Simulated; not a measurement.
## BeSe (F-43m): phonons against volume

Wanted: mode Grüneisen parameters of BeSe and a free-energy fit over volumes.

Measurements to reproduce:
- bulk modulus 92 GPa near room temperature (given in “High-Throughput Prediction of Finite-Temperature Properties using the Quasi-Harmonic Approximation”, 2016, arXiv:1603.06924)

Calculated with an electronic-structure code; DFT PBE, scalar-relativistic, plane waves, PAW.

The database entry behind the starting cell differs from later determinations by our own check (about 1.3 % short), so it need not match the best structure at ambient conditions.

**1. The structure**

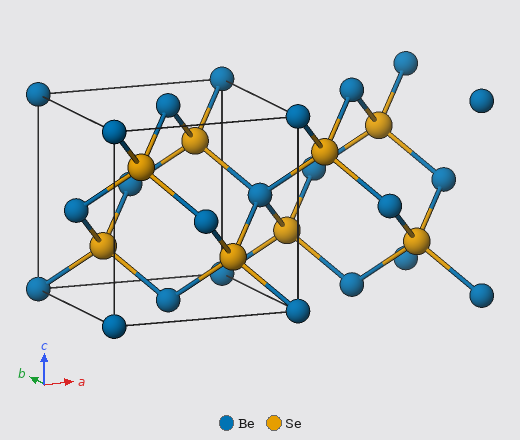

The starting structure, seen slightly off an axis (beryllium blue, selenium orange). 2×1×1 cells are drawn. This picture shows the conventional cell, with its axes. Bonds to atoms that aren't drawn are left out. Some periodic images of atoms are drawn too.

**2. Probe on a coarse mesh**

Before spending time, one coarse run tells the gap and the pressure of the starting cell.

File input.yaml:

```yaml
crystal:
  lattice:
    - [0.0, 2.535, 2.535]
    - [2.535, 0.0, 2.535]
    - [2.535, 2.535, 0.0]
  atoms:
    - { symbol: Be, position: [0.0, 0.0, 0.0] }
    - { symbol: Se, position: [0.25, 0.25, 0.25] }
kpoints:
  mp_grid: { grid: [6, 6, 6] }
hamiltonian:
  xc: pbe
scf:
  occupations: { method: gaussian, width: 0.1 }
output:
  forces: true
  stress: true
  eigenvalues: true
```

Launch:

```bash
dft run input.yaml --threads 2 --pin off --max-ram 5120MiB --backend cpu --events-out ev --progress --plain --runs-dir out
```

Numbers of over 12 decimals in the logs are rounded to 6 here.

Output:

```text
Engine: dft, aarch64-unknown-linux-gnu
Pseudopotentials: kind: paw
Pseudopotential: Be, paw, valence charge 2, recommended cutoff 420 eV (normal), Be.paw
Pseudopotential: Se, paw, valence charge 16, recommended cutoff 420 eV (normal), Se.paw
Functional definition: PBE
  parameter kappa = 0.804
  parameter beta = 0.066725
  exchange = pbe_x(kappa = kappa, mu = beta*pi^2/3)
  correlation = pbe_c(beta = beta)
Crystal: 2 atoms, lattice volume = 32.581 Å³
Basis set: ecut = 420 eV, 609 PW (Γ), exchange–correlation on 48×48×48 points (8 copies of the dense FFT grid, shifted against one another)
Bands: 13, of which v1, the nominal top of the filled ones, is band 9 counted from 1 (8 counted from 0)
Symmetry: 24 space group operations
Space group: F-43m (ITA 216), of the structure as read, at distance tolerance 3.2e-5 Å
k-points: 16 of 216 (time reversal used)
Non-local potential: Be, projectors of the file, l = 0: 2, l = 1: 2, l = 2: 1
Non-local potential: Se, projectors of the file, l = 0: 2, l = 1: 2, l = 2: 3, l = 3: 1
PAW form: soft (Blöchl's): semilocal exchange-correlation on the pseudo side does not see the compensation charge
PAW one-centre angular grid: Be, 110 points (default); XC on 64 Gauss nodes
PAW one-centre angular grid: Se, 590 points (default); XC on 64 Gauss nodes
Initial density: superposition of atomic densities (neutral atoms: chi_scale 0, normalization atom), corrected by the library's trained network
Initial wavefunctions: pseudopotential atomic-orbital guess
Functional: x = pbe(κ = 0.804, μ = 0.219515), c = pbe(β = 0.066725)
SCF iter   1: F=—  HF=-5563.399231 eV  |F-HF|=—  |Δ(HF+E_count)|=         —  Δρ=4.82e-4  dr2=5.33e-5  ethr=1.77e-3  ⟨swp⟩=5.3  Hψ=1234  notcnv=0
preconditioner: auto → none  [insulator: Δε(μ)=2.533 eV  Ē_g=12.414 eV  σ=0.100 eV  W_gap=1.00  n_scr=8 (ndim 8)  ℏωp=18.4 eV  f_vac=0.008  D(μ)=0.00/eV (n_scr^D=0)  ε∞_Penn≈3.2]
SCF iter   2: F=—  HF=-5563.399184 eV  |F-HF|=—  |Δ(HF+E_count)|=   4.67e-5  Δρ=4.10e-4  dr2=6.12e-5  ethr=2.96e-7  ⟨swp⟩=2.0  Hψ=480  notcnv=0
SCF iter   3: F=—  HF=-5563.399175 eV  |F-HF|=—  |Δ(HF+E_count)|=   8.69e-6  Δρ=1.85e-4  dr2=7.56e-6  ethr=2.96e-7  ⟨swp⟩=2.9  Hψ=344  notcnv=0
SCF iter   4: F=—  HF=-5563.399188 eV  |F-HF|=—  |Δ(HF+E_count)|=   1.26e-5  Δρ=6.50e-5  dr2=1.96e-6  ethr=4.20e-8  ⟨swp⟩=2.9  Hψ=349  notcnv=0
SCF iter   5: F=—  HF=-5563.399187 eV  |F-HF|=—  |Δ(HF+E_count)|=   4.72e-7  Δρ=3.01e-5  dr2=4.45e-7  ethr=1.09e-8  ⟨swp⟩=1.5  Hψ=236  notcnv=0
SCF iter   6: F=-5563.399187 eV  HF=-5563.399187 eV  |F-HF|=6.73e-8  |Δ(HF+E_count)|=   1.84e-7  Δρ=1.14e-5  dr2=6.52e-8  ethr=5.56e-10  ⟨swp⟩=2.1  Hψ=782  notcnv=0
SCF 1 converged in 6 iterations: F = -5563.399187 eV  dr2 = 6.52e-8
  greatest PAW one-centre occupation: 1.000 electrons in one spin orbital (limit 2), on the Se atom at site 1 (counted from 0), in its partial waves of l = 2
SCF converged after 6 iterations
Free energy (F): -5563.399187 eV
Harris-Foulkes:  -5563.399187 eV  (|F-HF|=6.73e-8)
Internal energy: -5563.399187 eV  (E = F + TS)
E sigma→0 (E₀):  -5563.399187 eV
Fermi energy:    8.826696 eV
--- Per-component energies (eV) ---
  E_band       = -374.840853
  E_kinetic    = 140.696546
  E_local      = -2480.565090  (includes V_loc(G=0)·N_el)
  E_nonlocal   = -591.944630
  E_hartree    = 1229.096477
  E_xc         = -124.720411
  E_vxc        = -120.023873  (∫ρ·V_xc dr)
  E_paw        = -1970.246803  (= ΣΔE_a)
  E_vpaw       = 218.815494  (= ΣTr[D̂ρ^β])
  E_aug_tail   = -0.000582  (compensation charges beyond the density's cutoff)
  E_ewald      = -1765.714693
  E_smearing   = -0.000000  (= −TS)
  E_closure    = 0.000000  (closes the sum)
  Σ components = -5563.399187   (vs F -5563.399187, Δ=0.00e0)
--- Forces (eV/Å), atoms counted from 1 ---
  atom   1  Be     0.00000000    -0.00000000     0.00000000
  atom   2  Se    -0.00000000    -0.00000000     0.00000000
  max |Σ_I F_I| component: 3.60e-16 eV/Å
--- Stress (GPa, compression-positive) ---
        5.407366      -0.000000      -0.000000
        0.000000       5.407366       0.000000
       -0.000000       0.000000       5.407366
  P = ⅓ Tr σ = 5.4074 GPa (54.074 kbar)
--- Band table (eV; the first three rows and the last of 16) ---
  k-point 0: bands = [... 5 lower, -6.5309, 7.5595, 7.5595, 7.5595, 12.2541, 12.5720, 12.5720, 12.5720]
  k-point 1: bands = [... 5 lower, -6.2448, 5.4610, 7.1909, 7.1909, 12.2572, 13.1582, 13.1582, 14.7113]
  k-point 2: bands = [... 5 lower, -5.5403, 2.7580, 6.6390, 6.6390, 12.1193, 13.6197, 13.6197, 17.2568]
  k-point 15: bands = [... 5 lower, -4.5459, 2.6678, 3.9417, 4.2061, 12.1711, 13.5376, 16.7004, 17.4421]
```

It took 0.81 s on 2 threads of Arm Neoverse V2, shared host; peak memory 0.26 GiB; 0.85 s of CPU time.

A gap read on the k-mesh alone can miss the band edges.

This step gave:

```yaml
pressure: 5.407 GPa
gap_on_the_k_mesh: 2.534 eV
volume_per_atom: 16.29 Å³
```

The start is under 5.4 GPa at this level and looks like an insulator or semiconductor on this mesh.

**3. Finding the static equilibrium**

Phonons are second derivatives about a minimum, so cell and atoms are relaxed first, inside the symmetry of the start.

input.yaml, the sections that differ from step 2:

```yaml
kpoints:
  mp_grid: { grid: [8, 8, 8] }
scf:
  occupations: { method: gaussian, width: 0.02 }
relax:
  adjacent_minimum: "off"
  f_tol: 0.005
  max_steps: 80
  cell: { stress_tol: 0.05 }
# crystal, hamiltonian, output: as in step 2
```

Output:

```text
[...]
Crystal: 2 atoms, lattice volume = 32.581 Å³
Basis set: ecut = 420 eV, 609 PW (Γ), exchange–correlation on 48×48×48 points (8 copies of the dense FFT grid, shifted against one another)
Bands: 13, of which v1, the nominal top of the filled ones, is band 9 counted from 1 (8 counted from 0)
Symmetry: 24 space group operations
[...]
k-points: 29 of 512 (time reversal used)
[...]
SCF iter   1: F=—  HF=-5563.403515 eV  |F-HF|=—  |Δ(HF+E_count)|=         —  Δρ=5.20e-4  dr2=6.28e-5  ethr=1.77e-3  ⟨swp⟩=6.4  Hψ=2350  notcnv=0
[...]
SCF iter   6: F=-5563.403514 eV  HF=-5563.403514 eV  |F-HF|=5.66e-9  |Δ(HF+E_count)|=   1.72e-8  Δρ=3.59e-6  dr2=6.00e-9  ethr=4.43e-10  ⟨swp⟩=2.2  Hψ=1339  notcnv=0
SCF 1 converged in 6 iterations: F = -5563.403514 eV  dr2 = 6.00e-9
[...]
relax step   1: F+E_penalty+E_count = -5563.40351392 eV  Δ(F+E_penalty+E_count) = +0.000e0 eV  max|allowed force component| = 1.717e-16 eV/Å  Δτ_max = 0.0000 Å  P = +5.363 GPa  Ω = 32.581 Å³  (6 SCF iters, dr2 threshold 1.00e-7 eV, accepted)
Crystal: 2 atoms, lattice volume = 34.177 Å³
Basis set: ecut = 420 eV, 645 PW (Γ), exchange–correlation on 48×48×48 points (8 copies of the dense FFT grid, shifted against one another)
[...]
iter 1 solved again at ethr=3.47e-5 eV; its pass at ethr=3.10e-3 eV (dr2=6.24e-3 eV) is discarded
[...]
SCF iter   6: F=-5563.435192 eV  HF=-5563.435192 eV  |F-HF|=1.53e-9  |Δ(HF+E_count)|=   3.97e-7  Δρ=2.18e-6  dr2=9.73e-10  ethr=1.11e-9  ⟨swp⟩=5.2  Hψ=1760  notcnv=0
SCF 2 converged in 6 iterations: F = -5563.435192 eV  dr2 = 9.73e-10
relax step   2: F+E_penalty+E_count = -5563.43519197 eV  Δ(F+E_penalty+E_count) = -3.168e-2 eV  max|allowed force component| = 7.806e-17 eV/Å  Δτ_max = 0.0000 Å  P = +1.184 GPa  Ω = 34.177 Å³  energy of the carried Pulay correction = -1.363e-4 eV  (6 SCF iters, dr2 threshold 2.00e-7 eV, accepted)
Crystal: 2 atoms, lattice volume = 34.657 Å³
[...]
SCF iter   4: F=-5563.437058 eV  HF=-5563.437058 eV  |F-HF|=1.12e-7  |Δ(HF+E_count)|=   4.74e-7  Δρ=2.31e-5  dr2=1.63e-7  ethr=1.11e-9  ⟨swp⟩=6.9  Hψ=2131  notcnv=0
SCF 3 converged in 4 iterations: F = -5563.437058 eV  dr2 = 1.63e-7
relax step   3: F+E_penalty+E_count = -5563.43705778 eV  Δ(F+E_penalty+E_count) = -1.866e-3 eV  max|allowed force component| = 9.606e-17 eV/Å  Δτ_max = 0.0000 Å  P = +0.098 GPa  Ω = 34.657 Å³  energy of the carried Pulay correction = -1.760e-4 eV  (4 SCF iters, dr2 threshold 2.00e-7 eV, accepted)
[...]
relax step   4: F+E_penalty+E_count = -5563.43706831 eV  Δ(F+E_penalty+E_count) = -1.052e-5 eV  max|allowed force component| = 7.351e-17 eV/Å  Δτ_max = 0.0000 Å  P = +0.003 GPa  Ω = 34.701 Å³  energy of the carried Pulay correction = -1.796e-4 eV  (3 SCF iters, dr2 threshold 2.39e-8 eV, accepted)
Basis set: ecut = 420 eV, 645 PW (Γ), exchange–correlation on 50×50×50 points (8 copies of the dense FFT grid, shifted against one another)
[...]
SCF iter   7: F=-5563.437277 eV  HF=-5563.437277 eV  |F-HF|=8.19e-12  |Δ(HF+E_count)|=  8.00e-11  Δρ=1.13e-7  dr2=7.28e-12  ethr=1.00e-12  ⟨swp⟩=5.0  Hψ=1391  notcnv=0
SCF 5 converged in 7 iterations: F = -5563.437277 eV  dr2 = 7.28e-12
relax step   5: F+E_penalty+E_count = -5563.43727695 eV  Δ(F+E_penalty+E_count) = -2.086e-4 eV  max|allowed force component| = 8.695e-17 eV/Å  Δτ_max = 0.0000 Å  P = +0.007 GPa  Ω = 34.701 Å³  stress off target by 7.21e-3 GPa  SCF on the basis re-selected at this cell (its energy is not comparable with the rows above)  (7 SCF iters)
basis re-selected at this cell: Δ(F+E_penalty+E_count) = -2.086e-4 eV, ΔP = +0.004 GPa vs the last step (what re-selecting the basis moved, of the pressure what is left beyond the Pulay correction that the steps carried, after the strain that the cell walked since its last selection, with what the two solves' SCF thresholds leave and, on support functions, any second-order correction that the steps lacked; it is no measure of the basis error at this ecutwfc). The dense FFT grid was sized anew with the basis: this SCF ran on 25×25×25 points, the steps before it on 24×24×24, so part of this shift can come from that change (see relax.cell in the input reference). [rest of the remark cut]
SCF converged after 7 iterations
Free energy (F): -5563.437277 eV
[...]
Internal energy: -5563.437277 eV  (E = F + TS)
E sigma→0 (E₀):  -5563.437277 eV
Fermi energy:    8.059111 eV
[...]
--- Stress (GPa, compression-positive) ---
        0.007212      -0.000000       0.000000
       -0.000000       0.007212       0.000000
        0.000000       0.000000       0.007212
  P = ⅓ Tr σ = 0.0072 GPa (0.072 kbar)
--- Band table (eV; the first three rows and the last of 29) ---
  k-point 0: bands = [... 5 lower, -6.9533, 6.7220, 6.7220, 6.7220, 10.9450, 11.7462, 11.7462, 11.7462]
  k-point 1: bands = [... 5 lower, -6.8046, 5.4344, 6.5182, 6.5182, 11.2236, 12.0861, 12.0861, 12.7799]
  k-point 2: bands = [... 5 lower, -6.4012, 3.3891, 6.1157, 6.1157, 11.1478, 12.6242, 12.6242, 14.9338]
  k-point 28: bands = [... 5 lower, -5.1865, 2.3959, 3.0221, 3.5241, 12.8548, 13.7896, 14.1093, 14.6394]
--- Relaxed structure (4 steps of the walk, 4 accepted, 1 SCFs on fresh bases) ---
  F+E_penalty+E_count = -5563.43727695 eV   max|allowed force component| = 8.695e-17 eV/Å   (the final SCF, on the basis selected at the relaxed cell)
  cell:  # Å, volume = 34.7011 Å³
    - [0, 2.588835, 2.588835]
    - [2.588835, 0, 2.588835]
    - [2.588835, 2.588835, 0]
  atoms:
    - { symbol: Be, position: [0, 0, 0] }
    - { symbol: Se, position: [0.25, 0.25, 0.25] }
```

Run time: 5.6 s. Hardware: 2 threads; peak memory 0.29 GiB.

The steps of the relaxation:

| step | energy less that of the first step (eV) | largest force component (eV/Å) | pressure (GPa) | volume (Å³) |
| --- | --- | --- | --- | --- |
| 1 | 0.0000 | 0.0000 | 5.36 | 32.58 |
| 2 | -0.0317 | 0.0000 | 1.18 | 34.18 |
| 3 | -0.0335 | 0.0000 | 0.10 | 34.66 |
| 4 | -0.0336 | 0.0000 | 0.00 | 34.70 |
| 5* | -0.0338 | 0.0000 | 0.01 | 34.70 |

Relaxation steps marked * repeat the geometry before them on a plane-wave basis chosen anew for their cell, so energy and pressure can jump there.

The run keeps the 24 symmetry operations that it works with, so distortions that break them were not tested.

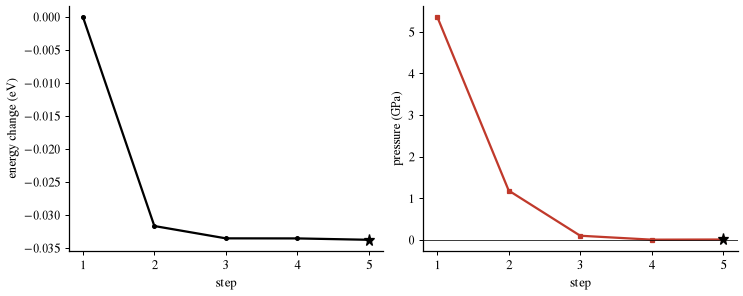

Energy and pressure along the relaxation. Stars mark steps on a basis chosen anew.

| conventional cell, symmetrised | before | after | change |
| --- | --- | --- | --- |
| a (Å) | 5.070 | 5.178 | +2.1 % |
| b (Å) | 5.070 | 5.178 | +2.1 % |
| c (Å) | 5.070 | 5.178 | +2.1 % |
| volume (Å³/atom) | 16.29 | 17.35 | +6.5 % |

Final coordinates:

```cif
data_structure
_symmetry_space_group_name_H-M 'P 1'
_symmetry_Int_Tables_number 1
_cell_length_a 3.6612
_cell_length_b 3.6612
_cell_length_c 3.6612
_cell_angle_alpha 60.000
_cell_angle_beta 60.000
_cell_angle_gamma 60.000
_cell_volume 34.70
loop_
_atom_site_label
_atom_site_type_symbol
_atom_site_fract_x
_atom_site_fract_y
_atom_site_fract_z
_atom_site_occupancy
Be1 Be 0.00000 0.00000 0.00000 1
Se2 Se 0.25000 0.25000 0.25000 1
```

Numbers from this step:

| Property | Result |
| --- | --- |
| pressure | 0.007212 GPa |
| gap on the k-mesh | 2.674 eV |
| volume per atom | 17.35 Å³ |

The relaxation ends with a pressure of 0.01 GPa.

**4. Tight relaxation**

The thresholds are tightened for a last relaxation ahead of the phonons, and where mesh or smearing change with them the cell follows.

input.yaml, the sections that differ from step 3:

```yaml
crystal:
  lattice:
    - [0.0, 2.5888345889, 2.5888345889]
    - [2.5888345889, 0.0, 2.5888345889]
    - [2.5888345889, 2.5888345889, 0.0]
  atoms:
    - { symbol: Be, position: [0.0, 0.0, 0.0] }
    - { symbol: Se, position: [0.25, 0.25, 0.25] }
scf:
  occupations: { method: fixed }
relax:
  adjacent_minimum: "off"
  f_tol: 0.001
  max_steps: 60
  cell: { stress_tol: 0.01 }
# kpoints, hamiltonian, output: as in step 3
```

Output:

```text
[...]
Crystal: 2 atoms, lattice volume = 34.701 Å³
Basis set: ecut = 420 eV, 645 PW (Γ), exchange–correlation on 50×50×50 points (8 copies of the dense FFT grid, shifted against one another)
Bands: 13, of which v1, the nominal top of the filled ones, is band 9 counted from 1 (8 counted from 0)
Symmetry: 24 space group operations
[...]
k-points: 29 of 512 (time reversal used)
[...]
k-point 28: bands = [... 5 lower, -5.1865, 2.3959, 3.0221, 3.5241, 12.8548, 13.7896, 14.1093, 14.6394]
--- Relaxed structure (1 steps of the walk, 1 accepted, 1 SCFs on fresh bases) ---
[...]
cell:  # Å, volume = 34.7011 Å³
    - [0.0, 2.5888345889, 2.5888345889]
    - [2.5888345889, 0.0, 2.5888345889]
    - [2.5888345889, 2.5888345889, 0.0]
  atoms:
    - { symbol: Be, position: [0.0, 0.0, 0.0] }
    - { symbol: Se, position: [0.250000, 0.250000, 0.250000] }
[key lines of the parts left out:]
SCF converged after 5 iterations
Free energy (F): -5563.437277 eV
Fermi energy:    6.721960 eV
P = ⅓ Tr σ = 0.0072 GPa (0.072 kbar)
```

Wall time 2.4 s (2 threads); peak memory 0.29 GiB; 3.4 s of CPU time.

Little changed from the start: no atom moved by 0.005 Å and no cell edge by 0.1 %.

Numbers from this step:

```yaml
pressure: 0.007214 GPa
```

The residual pressure is 0.0072 GPa, small enough for phonons.

(Part 1 of 4 ends here.)

[Logs are printed without paths, hosts, clocks, repeated set-up lines and the standing remarks that a program may print on its own settings, such as how far it seeks lower states.]

[Hosts, paths, dates, database ids (printed as entryN), source tags and the programs' standing remarks are cut or masked in the printed files.]

[A step with changed settings may run another functional than the one named; its input shows which.]

[Of the runs on displaced cells, only some may be shown.]
